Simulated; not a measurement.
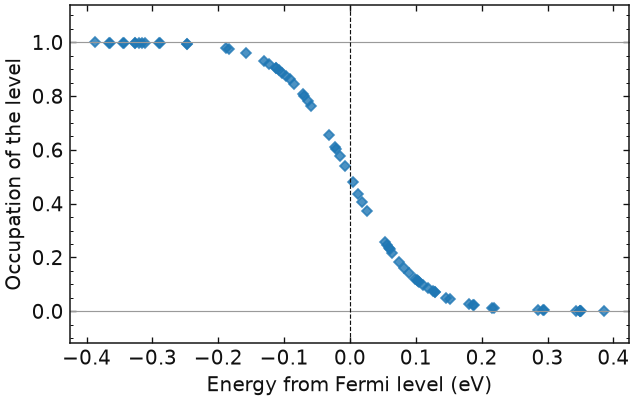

Occupations of the one-electron levels of the k mesh against their energy, from a run on IrRu, space group R-3m, 2 atoms in the cell, with the program.

Q: Name the smearing function and its width.

A: Fermi-Dirac smearing with a width of 0.05 eV. The occupations stay between 0 and 1 and have long exponential tails; the slope at the Fermi level is 1/(4 × width).

The run behind this (2 atoms in its input) took 8.1 s on one thread of Arm Neoverse V1. The host was shared, and the program was a development build.
